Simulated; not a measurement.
# How MgO expands on heating

Periclase (MgO), cubic, space group Fm3̄m (No. 225), a = 4.215 Å. Computed with PBEsol phonons in the quasi-harmonic approximation.

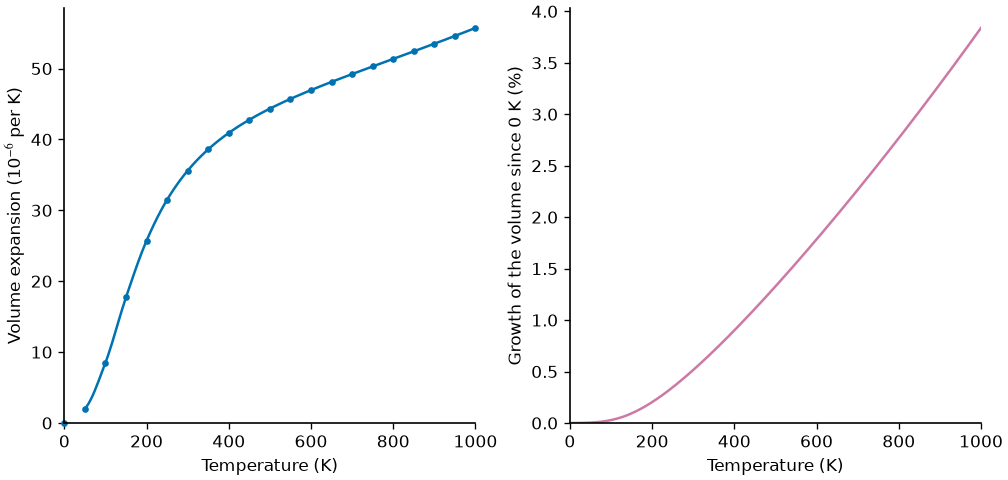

At 300 K the volume grows by 35.6 × 10⁻⁶ per kelvin, which is 11.9 × 10⁻⁶ for a length. From 0 to 1000 K the volume grows by 3.84 % in all. These are quasi-harmonic values: phonons at several volumes, no other anharmonic effects.

Measured cost of this study's runs, whether or not they are used above (unnamed code, PBEsol, MgO, 2 atoms), all on 8 threads of Arm Neoverse V2, shared host:

| run | k-mesh | cutoff | q-mesh | wall time |
| --- | --- | --- | --- | --- |
| SCF | 8×8×8 | 420 eV | – | 0.31 s |
| cell relaxation | 10×10×10 | 420 eV | – | 1.1 s |
| cell relaxation | 12×12×12 | 420 eV | – | 0.85 s |
| cell relaxation | 12×12×12 | 550 eV | – | 1.2 s |
| DFPT phonons and thermal expansion | 12×12×12 | 550 eV | 4×4×4 | 5.7 min |
